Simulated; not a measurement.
## Predicting a coupling of MnAu4 from a short series in isotropic strain

How does one exchange coupling of MnAu4 follow strain? One row of the series is withheld as a test of the fit.

Main program and level: unnamed code; PBEsol; plane-wave spin-polarised DFT, collinear, PAW, exchange couplings from one run's states; PAW set soft_1.

In doubt: couplings from runs with rigid moments are approximate, which bears on exchange couplings and what follows from them.

## (1) Set-up

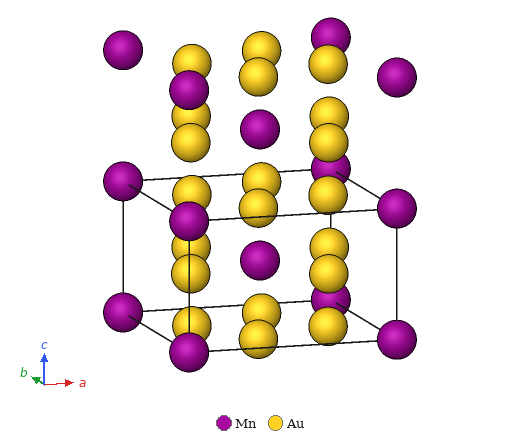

The cell as given, slightly off an axis (manganese purple, gold yellow). 1×1×2 cells are drawn. This picture shows the conventional cell, with its axes. Some periodic images of atoms are drawn too.

## (2) The reference run

input.yaml reads:

```yaml
crystal:
  lattice:
    - [-3.2652766479, 3.2652766479, 2.0010586799]
    - [3.2652766479, -3.2652766479, 2.0010586799]
    - [3.2652766479, 3.2652766479, -2.0010586799]
  atoms:
    - { symbol: Mn, position: [0.0, 0.0, 0.0], spin: 4.0 }
    - { symbol: Au, position: [0.60154496, 0.79538826, 0.39693323] }
    - { symbol: Au, position: [0.79538826, 0.39845504, 0.1938433] }
    - { symbol: Au, position: [0.20461174, 0.60154496, 0.8061567] }
    - { symbol: Au, position: [0.39845504, 0.20461174, 0.60306677] }
magnetization:
  spin_polarized: true
kpoints:
  mp_grid: { grid: [12, 12, 12] }
  band_path:
    path:
      - [0.0, 0.0, 0.0]
      - [-0.5, 0.5, 0.0]
      - [-0.5, 0.5, 0.5]
      - [0.0, 0.0, 0.0]
      - [-0.3438900764, -0.3438900764, 0.3438900764]
      - [-0.6561099236, 0.3438900764, 0.6561099236]
      - [-0.5, 0.5, 0.5]
    npoints: 11
hamiltonian:
  xc: pbesol
  pseudopotentials: { kind: paw, paw: { folder: soft_1 }, xc_functional: pbe }
scf:
  occupations: { method: fermi_dirac, width: 0.1 }
  lower_state_search: "off"
output:
  write_bands: true
  eigenstates:
    nscf_kmesh: { grid: [12, 12, 12] }
    top_band: c92
    exchange_couplings: { magnetic: [{ species: Mn }] }
checkpoint:
  read: ground.run
```

Started as:

```bash
> dft run input.yaml --threads 4 --pin off --max-ram 8192MiB --backend cpu --events-out ev --progress --plain --runs-dir out
```

Numbers of over 12 decimals in the logs are rounded to 6 here.

The log of the run:

```text
[...]
k-point 0 ↑: bands = [... 42 lower, 16.6078, 16.6787, 17.0549, 17.0549, 19.8512, 20.4068, 20.4068, 21.1099, ... 7 higher]
  k-point 1 ↑: bands = [... 42 lower, 16.5150, 16.6257, 17.0836, 17.1297, 19.2307, 20.3554, 20.4705, 21.8274, ... 7 higher]
  k-point 2 ↑: bands = [... 42 lower, 16.5441, 16.5774, 17.1438, 17.2322, 18.3937, 20.2484, 20.5654, 22.9787, ... 7 higher]
  k-point 241 ↓: bands = [... 42 lower, 17.0323, 17.0323, 20.1827, 20.2501, 20.2501, 20.2597, 20.3914, 20.5053, ... 7 higher]
[key lines of the parts left out:]
SCF converged after 2 iterations
Magnetization: 4.1396 μB (47.5698 up, 43.4302 down)
Free energy (F): -55904.347150 eV
Fermi energy:    18.773515 eV
```

Run time: 3.7 min. Hardware: 4 threads of Arm Neoverse V1, shared host; peak memory 3 GiB; 14 min of CPU time.

No rotation is typed; constrained moments failed or did not fit here, and the run fell back to rigid ones.

The state is ferromagnetic, the couplings are taken by the formula for rigid moments, and E = −Σ J_ij e_i·e_j over ordered pairs of unit vectors. The series follows the Mn–Mn pairs at 4.00 Å that are the strongest in this run. The other runs scale the cell and the atoms with it by 1 + ε, without relaxing, and converge the same order anew.

## (3) The series

| strain ε (%) | J (meV) | mean-field temperature (K) | largest moment (μB) | cheapest rotation on the mesh | gap |
| --- | --- | --- | --- | --- | --- |
| -4 | 7.371 | 747 | 3.72 | not negative | none |
| -2 | 6.287 | 615 | 3.87 | not negative | none |
| -1 | 5.723 | 549 | 3.93 | not negative | none |
| 0 | 5.178 | 488 | 4.00 | not negative | none |
| +1 | 4.665 | 432 | 4.06 | not negative | none |
| +2 | ? | ? | ? | ? | ? |
| +4 | 3.347 | 299 | 4.22 | not negative | none |

The cheapest rotation is the lowest energy of a small turn of the moments; a negative one marks a state that is not the lowest by its couplings. Wanted: J at strain ε = +2 %.

## (4) The fit

J is a net of several terms, and no law is assured; as a first guess try a power of the distance, |J| ∝ d^(−n), a straight line of ln|J| against ln(1 + ε): ln|J| = a + b ln(1 + ε), with n = −b.

| x = ln(1 + ε) | y = ln\|J\| | x − x̄ | y − ȳ | fit |
| --- | --- | --- | --- | --- |
| -0.04082 | 1.998 | -0.0372 | 0.335 | 2.032 |
| -0.02020 | 1.838 | -0.0166 | 0.176 | 1.827 |
| -0.01005 | 1.744 | -0.00640 | 0.0823 | 1.726 |
| 0 | 1.644 | 0.00365 | -0.0178 | 1.626 |
| 0.009950 | 1.540 | 0.0136 | -0.122 | 1.527 |
| 0.03922 | 1.208 | 0.0429 | -0.454 | 1.236 |

With x̄ = -0.003651 and ȳ = 1.662, least squares gives b = Σ(x − x̄)(y − ȳ)/Σ(x − x̄)² = -9.940 and a = ȳ − b x̄ = 1.626. At x = 0.01980 the line gives y = 1.429, so J = 4.17 meV.

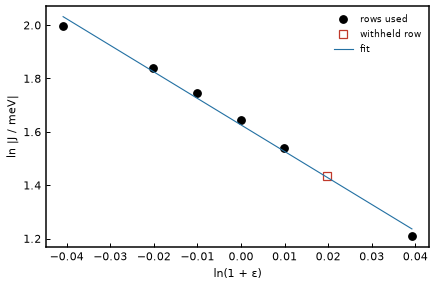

The straight-line fit, with the withheld run beside it.

## (5) Results

* J predicted by the fit: 4.17 meV
* J of the withheld run: 4.19 meV
* mean-field temperature of the withheld run: 382 K
* largest moment of the withheld run: 4.12 μB
* its cheapest rotation and gap: not negative, none

In words: The fit predicts 4.17 meV, and the withheld run gave 4.19 meV: a miss of under 1 %. The line holds the rows used within 4 % of J. The mean exponent is n = 9.9; between neighbouring rows it runs from 7.7 to 11. In 1 of the 7 runs the program gave no Tyablikov temperature (mean unsettled).

What this leaves open: Computed site moments are counted inside spheres whose size follows the cell. Couplings at rigid moments can miss size and sign. Atoms were strained with the cell and not relaxed. Temperatures are mean-field values for classical spins, which lie above the model's own transition. Against total energies, these couplings put the other orders at 80 meV («antiferro q=(0,0,1/2) +−», self-consistent 76), 82 meV («antiferro q=(0,1/2,0) +−», self-consistent 77) and 98 meV («antiferro q=(1/2,1/2,1/2) +−», self-consistent 89) a magnetic atom above «ferro +» (free energies at a smearing of 0.1 eV; pairs out to 11.0 Å, the last 1 Å of which moves the sums by up to 25 meV; q in fractions of the reciprocal vectors of the smallest cell). The cell is a computed entry of a database, at its computed volume; whether it is the phase that this substance takes at low temperature was not checked, so the results belong to this structure alone. Left out of this account: 1 Monte Carlo run that failed a check (kept pairs that miss the full mean field or do not join the spins in all directions, a cold end out of equilibrium, or a doubtful anisotropy). The program's own search for lower states was off in the run that this rests on.

[Logs and program files are shortened in this print: banners, set-up blocks, solver, clock and traceback lines can be left out without a mark of their own.]

[Logs are printed without paths, hosts, clocks, repeated set-up lines and the standing remarks that a program may print on its own settings, such as how far it seeks lower states.]

[Hosts, paths, dates, database ids (printed as entryN), source tags and the programs' standing remarks are cut or masked in the printed files.]

[Where a cell is said to come from a database of computed structures, the database is the Materials Project.]
